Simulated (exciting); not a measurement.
**BeSe: the Be K edge from the Bethe–Salpeter equation**

Wanted: the near-edge spectrum and the bound core excitons at the Be K edge of BeSe.

Main program and level: exciting sodium; X-ray absorption, core-level Bethe-Salpeter equation, exchange and statically screened direct term, Tamm-Dancoff, all-electron LAPW+lo LDA.

The database entry behind the starting cell differs from later determinations by our own check (about 1.3 % short), so it need not match the best structure at ambient conditions.

### 1. Set-up

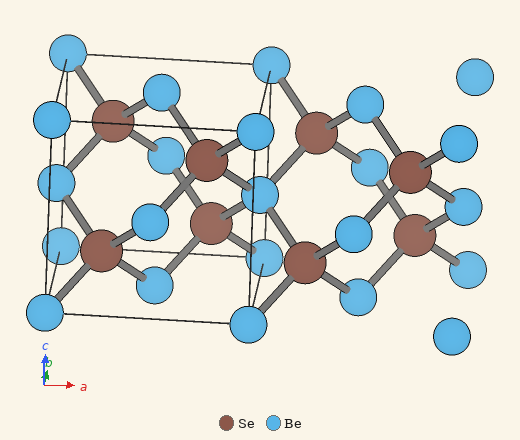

The starting structure, seen slightly off an axis (selenium brown, beryllium blue). 2×1×1 cells are drawn. This picture shows the conventional cell, with its axes. Bonds to atoms that aren't drawn are left out. Some periodic images of atoms are drawn too.

Coordinates:

```cif
data_structure
_symmetry_space_group_name_H-M 'P 1'
_symmetry_Int_Tables_number 1
_cell_length_a 3.5850
_cell_length_b 3.5850
_cell_length_c 3.5850
_cell_angle_alpha 60.000
_cell_angle_beta 60.000
_cell_angle_gamma 60.000
_cell_volume 32.58
loop_
_atom_site_label
_atom_site_type_symbol
_atom_site_fract_x
_atom_site_fract_y
_atom_site_fract_z
_atom_site_occupancy
Se1 Se 0.75000 0.75000 0.75000 1
Be2 Be 0.00000 0.00000 0.00000 1
```

Differences between curves are given as r.m.s. difference over r.m.s. height.

### 2. Ground state

The species files are the program's own, with muffin-tin radii set in the input.

File input.xml:

```
<input>
  <title>BeSe</title>
  <structure speciespath="." autormt="false" epslat="1.0e-5">
    <crystal>
      <basevect>0.0000000000 4.7904557250 4.7904557250</basevect>
      <basevect>4.7904557250 0.0000000000 4.7904557250</basevect>
      <basevect>4.7904557250 4.7904557250 0.0000000000</basevect>
    </crystal>
    <species speciesfile="Se.xml" rmt="2.240">
      <atom coord="0.7500000000 0.7500000000 0.7500000000"/>
    </species>
    <species speciesfile="Be.xml" rmt="1.784">
      <atom coord="0.0000000000 0.0000000000 0.0000000000"/>
    </species>
  </structure>
  <groundstate do="fromscratch" xctype="LDA_PW" ngridk="5 5 5" rgkmax="7" gmaxvr="14" nempty="8" swidth="0.001" maxscl="100" epsengy="1e-5"/>
</input>
```

Run with:

```
$ OMP_NUM_THREADS=1 mpirun -n 2 exciting
```

Numbers of over 12 decimals in the logs are rounded to 6 here.

The program printed:

```text
EXCITING SODIUM started
********************************************************************************
* Ground-state run starting from atomic densities                              *
********************************************************************************
+ Starting initialization                                                      +
[... lattice and species ...]
 Spin treatment                             :    spin-unpolarised
 Number of Bravais lattice symmetries       :      48
[...]
valence-band maximum at    1      0.0000  0.0000  0.0000
     conduction-band minimum at   10      0.4000  0.4000  0.0000
+ Self-consistent loop stopped                                                 +
 STATE.OUT is written
********************************************************************************
* Groundstate module stopped                                                   *
********************************************************************************
 Total time spent (seconds)                 :        48.77
| EXCITING SODIUM stopped                                                      =
[key lines of the parts left out:]
Total energy                               :     -2441.75926830
Fermi energy                               :         0.21185172
```

Run time: 53 s. Hardware: 2 MPI ranks of Intel Xeon at 2.50GHz (Skylake/Cascade Lake), shared host.

The mesh shows a gap of 2.65 eV. Core levels (Dirac, from the valence top):

```tsv
atom	level	energy (eV)
Se	2s1/2	-1597.5
Se	2p1/2	-1433.8
Se	2p3/2	-1392.2
Se	3s1/2	-206.1
Se	3p1/2	-150.1
Se	3p3/2	-144.2
Be	1s1/2	-98.2
```

### 3. A richer basis for the empty states

Each species file gets more local orbitals, built from u and its energy derivative at 0.15 Ha and u at 0.9 Ha.

input.xml is that of step 2.

File SPECIES.xml, added lines:

```
<lo l="L">  <!-- L = 0, 1, 2 -->
  <wf matchingOrder="0" trialEnergy="0.1500" searchE="false"/>
  <wf matchingOrder="1" trialEnergy="0.1500" searchE="false"/>
  <wf matchingOrder="0" trialEnergy="0.9000" searchE="false"/>
</lo>
```

Run with:

```
$ OMP_NUM_THREADS=1 mpirun -n 2 exciting
```

The program printed:

```text
EXCITING SODIUM started
********************************************************************************
* Ground-state run starting from atomic densities                              *
********************************************************************************
+ Starting initialization                                                      +
[... lattice and species ...]
 Spin treatment                             :    spin-unpolarised
 Number of Bravais lattice symmetries       :      48
[...]
valence-band maximum at    1      0.0000  0.0000  0.0000
     conduction-band minimum at   10      0.4000  0.4000  0.0000
+ Self-consistent loop stopped                                                 +
 STATE.OUT is written
********************************************************************************
* Groundstate module stopped                                                   *
********************************************************************************
 Total time spent (seconds)                 :        38.17
| EXCITING SODIUM stopped                                                      =
[key lines of the parts left out:]
Total energy                               :     -2441.75949936
Fermi energy                               :         0.21202175
```

Run time: 42 s. Hardware: 2 MPI ranks.

Against the first ground state the total energy moves by -3 meV an atom and the gap by -0.01 eV.

### 4. Screening, kernels and BSE for Be atom 2

The absorber has 4 Se at 2.20 Å (tetrahedral, site symmetry -43m).

Changes to input.xml since step 3:

```diff
@@ -15,3 +15,20 @@
   </structure>
-  <groundstate do="fromscratch" xctype="LDA_PW" ngridk="5 5 5" rgkmax="7" gmaxvr="14" nempty="8" swidth="0.001" maxscl="100" epsengy="1e-5"/>
+  <groundstate do="skip" xctype="LDA_PW" ngridk="5 5 5" rgkmax="7" gmaxvr="14" nempty="8" swidth="0.001" maxscl="100" epsengy="1e-5"/>
+  <xs xstype="BSE" ngridk="5 5 5" ngridq="5 5 5" vkloff="0.097 0.273 0.493" rgkmax="7" nempty="18" gqmax="3" lmaxapwwf="5" lmaxemat="2" broad="0.01654" tevout="true">
+    <energywindow intv="3.263 4.880" points="440"/>
+    <screening screentype="full" nempty="34"/>
+    <BSE xas="true" xasspecies="2" xasatom="1" xasedge="K" bsetype="singlet" nstlxas="1 14"/>
+    <qpointset>
+      <qpoint>0 0 0</qpoint>
+    </qpointset>
+    <plan>
+      <doonly task="xsgeneigvec"/>
+      <doonly task="writepmatxs"/>
+      <doonly task="scrgeneigvec"/>
+      <doonly task="scrwritepmat"/>
+      <doonly task="screen"/>
+      <doonly task="scrcoulint"/>
+      <doonly task="exccoulint"/>
+    </plan>
+  </xs>
 </input>
```

File input.xml for the last start (plan only):

```
  <plan>
    <doonly task="bse"/>
  </plan>
```

Run with:

```
$ OMP_NUM_THREADS=1 mpirun -n 2 exciting
$ OMP_NUM_THREADS=2 exciting
```

The program printed:

```text
| EXCITING SODIUM started for task xsgeneigvec ( 301)                          =
One-shot GS runs for BSE calculations
One-shot GS runs for k+qmt/2 grids
Info(xsgeneigvec): Generating eigenvectors for Q-point      1
Info(xsgeneigvec): Generation of eigenvectors finished
| EXCITING SODIUM started for task writepmatxs ( 320)                          =
Info(writepmatxs): Momentum matrix elements finished
| EXCITING SODIUM started for task scrgeneigvec ( 401)                         =
One-shot GS runs for BSE calculations
One-shot GS runs for k+qmt/2 grids
[...]
Info(setup_bse_block): Setting up RR part of hamiltonian
Info(setup_bse_block): Singlet spin state
Info(bse): Diagonalizing RR Hamiltonian (TDA)
Info(bse): Invoking Lapack routine ZHEEVR
      3500 eigen solutions found in the interval:
         i1=       1 i2=    3500
Info(bse): Writing excition energies and oscillator strengths to text file.
Info(makespectrum_dist): Making spectrum using formula for coupling with time reversed AR basis.
Info(makespectrum_dist): Using formalism for vanishing momentum transfer.
Info(writederived): Writing quantities derived from the macroscopic dielectric function.
Info(bselauncher): Spectrum finished for iqmt=  1
Info(bselauncher): All done for BSE type singlet
```

Elapsed: 38 min, on 2 MPI ranks.

Wall time by task: xsgeneigvec 18 s, writepmatxs 43 s, scrgeneigvec 15 s, scrwritepmat 9.5 s, screen 6.6 min, scrcoulint 18 min, exccoulint 10 min, bse 83 s.

The Be K spectrum of Be atom 2 (energy from the Kohn–Sham onset, core level to the lowest empty state found on the meshes used, 100.65 eV; the shifted mesh sets it, since it comes nearer the band minimum than the ground-state mesh; Im ε scaled to the maximum of the singlet run; cut below the end of the band set):

```tsv
E (eV)	Im ε
-4.0	0.02
-3.0	0.04
-2.0	0.08
-1.0	0.27
0.0	1.00
1.0	0.71
2.0	0.39
3.0	0.31
4.0	0.27
5.0	0.27
6.0	0.24
7.0	0.18
8.0	0.20
9.0	0.24
10.0	0.24
11.0	0.23
12.0	0.15
13.0	0.11
14.0	0.07
15.0	0.07
16.0	0.08
17.0	0.08
18.0	0.10
```

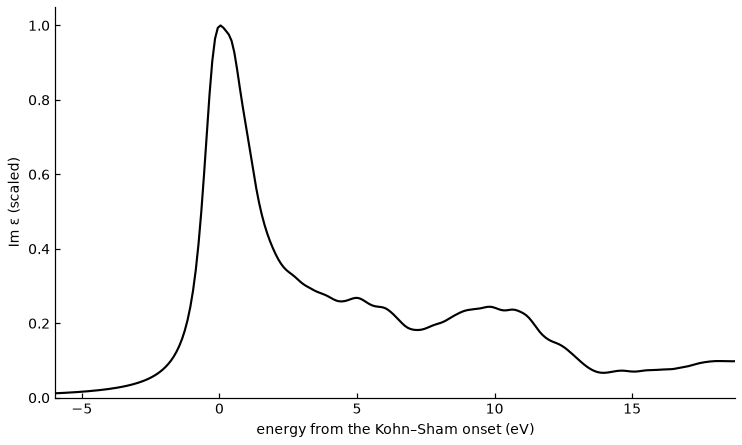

The Be K edge of Be atom 2.

Maxima (height): 0.0 eV (1.00) and 9.8 eV (0.24).

The Hamiltonian has 3500 rows. The lowest groups of eigenvalues and the brightest ones, on the scale above. Core spinors bring spin-forbidden partners, so dark means forbidden by spin or by symmetry, and the shifted mesh splits states that symmetry would keep together:

```tsv
energy (eV)	states within 10 meV	relative strength
-0.586	1	dark
-0.467	1	0.46
-0.443	1	dark
-0.413	1	dark
-0.249	1	0.89
-0.200	1	1.00
0.013	1	0.91
0.452	1	0.38
0.475	1	0.66
0.499	1	0.27
```

### 5. Independent particles

Changes to input.xml since step 4:

```diff
@@ -19,3 +19,3 @@
     <screening screentype="full" nempty="34"/>
-    <BSE xas="true" xasspecies="2" xasatom="1" xasedge="K" bsetype="singlet" nstlxas="1 14"/>
+    <BSE xas="true" xasspecies="2" xasatom="1" xasedge="K" bsetype="IP" nstlxas="1 14"/>
     <qpointset>
@@ -24,9 +24,3 @@
     <plan>
-      <doonly task="xsgeneigvec"/>
-      <doonly task="writepmatxs"/>
-      <doonly task="scrgeneigvec"/>
-      <doonly task="scrwritepmat"/>
-      <doonly task="screen"/>
-      <doonly task="scrcoulint"/>
-      <doonly task="exccoulint"/>
+      <doonly task="bse"/>
     </plan>
```

Run with:

```
$ OMP_NUM_THREADS=2 exciting
```

The program printed:

```text
| EXCITING SODIUM started for task bse ( 445)                                  =
Info(bselauncher): Init time:    0.820274
Info(bselauncher): Setting up and diagonalizing BSE Hamiltonian.
Info(bselauncher): Using momentum transfer vectors from list :   1 to  1
Info(bselauncher): Distributing qmt-points over   1 processes.
Info(bselauncher): BSE type: IP
Info(bselauncher): Momentum transfer list index: iqmt=  1
Info(bselauncher): Momentum transfer: vqmtl=   0.000   0.000   0.000
Info(bse): Inspecting occupations...
Info(setranges_modxs): Number of non-reduced k-points:      125
[...]
highest unoccupied state:  23
  Opening gap with a scissor of:      0.000/H      0.000/eV
Info(select_transitions): Number of participating transitions:    3500
Info(bse): Selecting transitions...
Info(bse):bsegap (eV):   100.649860
Info(bse): IP requested, nothing much to do
Info(bse): Writing excition energies and oscillator strengths to text file.
Info(makespectrum_dist): Making spectrum using formula for coupling with time reversed AR basis.
Info(makespectrum_dist): Using formalism for vanishing momentum transfer.
Info(writederived): Writing quantities derived from the macroscopic dielectric function.
Info(bselauncher): Spectrum finished for iqmt=  1
Info(bselauncher): All done for BSE type IP
```

Elapsed: 3 s, on 2 threads.

Maxima (height): 3.5 eV (0.37), 5.8 eV (0.32), 6.9 eV (0.32), 12.1 eV (0.40) and 13.1 eV (0.41). Against the singlet run the r.m.s. difference is 82 %. The highest maximum lies at 13.1 eV (0.41), against 0.0 eV (1.00).

### 6. Exchange alone

Changes to input.xml since step 5:

```diff
@@ -19,3 +19,3 @@
     <screening screentype="full" nempty="34"/>
-    <BSE xas="true" xasspecies="2" xasatom="1" xasedge="K" bsetype="IP" nstlxas="1 14"/>
+    <BSE xas="true" xasspecies="2" xasatom="1" xasedge="K" bsetype="RPA" nstlxas="1 14"/>
     <qpointset>
```

Run with:

```
$ OMP_NUM_THREADS=2 exciting
```

The program printed:

```text
| EXCITING SODIUM started for task bse ( 445)                                  =
Info(bselauncher): Init time:    0.978310
Info(bselauncher): Setting up and diagonalizing BSE Hamiltonian.
Info(bselauncher): Using momentum transfer vectors from list :   1 to  1
Info(bselauncher): Distributing qmt-points over   1 processes.
Info(bselauncher): BSE type: RPA
Info(bselauncher): Momentum transfer list index: iqmt=  1
Info(bselauncher): Momentum transfer: vqmtl=   0.000   0.000   0.000
Info(bse): Inspecting occupations...
Info(setranges_modxs): Number of non-reduced k-points:      125
[...]
Info(setup_bse_block): Setting up RR part of hamiltonian
Info(setup_bse_block): Using RPA approximation
Info(bse): Diagonalizing RR Hamiltonian (TDA)
Info(bse): Invoking Lapack routine ZHEEVR
      3500 eigen solutions found in the interval:
         i1=       1 i2=    3500
Info(bse): Writing excition energies and oscillator strengths to text file.
Info(makespectrum_dist): Making spectrum using formula for coupling with time reversed AR basis.
Info(makespectrum_dist): Using formalism for vanishing momentum transfer.
Info(writederived): Writing quantities derived from the macroscopic dielectric function.
Info(bselauncher): Spectrum finished for iqmt=  1
Info(bselauncher): All done for BSE type RPA
```

Elapsed: 82 s, on 2 threads.

Maxima (height): 3.7 eV (0.31), 5.9 eV (0.29), 7.0 eV (0.30) and 13.4 eV (0.47). Against the independent-particle run the r.m.s. difference is 14 %. The highest maximum lies at 13.4 eV (0.47), against 13.1 eV (0.41).

### 7. The levels of theory side by side

```tsv
level	curve passes 0.15 (eV)	highest maximum (eV)	its height
IP	1.4	13.1	0.41
RPA	1.7	13.4	0.47
singlet	-1.4	0.0	1.00
```

```tsv
E (eV)	IP	RPA	singlet
-4.0	0.01	0.01	0.02
-3.0	0.01	0.01	0.04
-2.0	0.01	0.01	0.08
-1.0	0.02	0.02	0.27
0.0	0.04	0.03	1.00
1.0	0.11	0.08	0.71
2.0	0.25	0.18	0.39
3.0	0.33	0.26	0.31
4.0	0.35	0.30	0.27
5.0	0.30	0.27	0.27
6.0	0.31	0.29	0.24
7.0	0.32	0.30	0.18
8.0	0.25	0.24	0.20
9.0	0.23	0.22	0.24
10.0	0.25	0.23	0.24
11.0	0.29	0.26	0.23
12.0	0.40	0.37	0.15
13.0	0.41	0.43	0.11
14.0	0.25	0.34	0.07
15.0	0.16	0.20	0.07
16.0	0.14	0.16	0.08
17.0	0.13	0.14	0.08
18.0	0.15	0.16	0.10
```

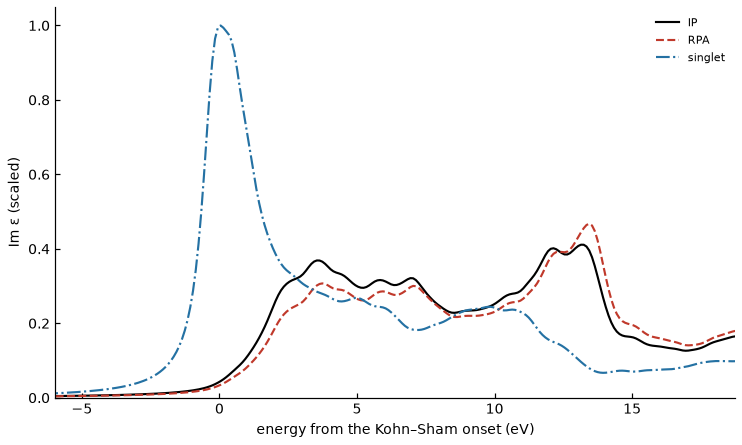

The spectrum at each level.

### 8. What came out

| Property | Result |
| --- | --- |
| absorber and edge | Be K, atom 2 |
| surroundings | 4 Se at 2.20 Å (tetrahedral, site symmetry -43m) |
| first bright state | -0.47 eV from the Kohn–Sham onset, on this mesh |
| highest maximum | 0.0 eV |
| cost of the BSE run | 38 min on 2 MPI ranks of Intel Xeon at 2.50GHz (Skylake/Cascade Lake), shared host; the last task ran on as many threads |

Is a core exciton bound? Undecided on this mesh: the first bright state (over 5 % of the brightest) lies at -0.47 eV from the Kohn–Sham onset; weaker or dark states reach down to -0.59 eV. Exchange alone changes the independent-particle spectrum by 14 % r.m.s. With 125 k points the binding energies are rough. The kernel cutoff is low for a compact core orbital, so the effect of exchange is a lower bound. The zero comes from the shifted mesh, which comes near the band minimum without meeting it. The Kohn–Sham onset, 101 eV, is no photon energy (tabulated edge of the element: 111.5 eV): the scale needs a rigid shift. No quasiparticle correction widens the gap or stretches the bands. Vibrations and energy-dependent lifetimes are left out. The structure is a published determination, not relaxed.

[Banner, clock and machine lines of the logs are left out without a mark of their own.]

[Logs are printed without paths, hosts, clocks, repeated set-up lines and the standing remarks that a program may print on its own settings, such as how far it seeks lower states.]

[Hosts, paths, dates, database ids (printed as entryN), source tags and the programs' standing remarks are cut or masked in the printed files.]
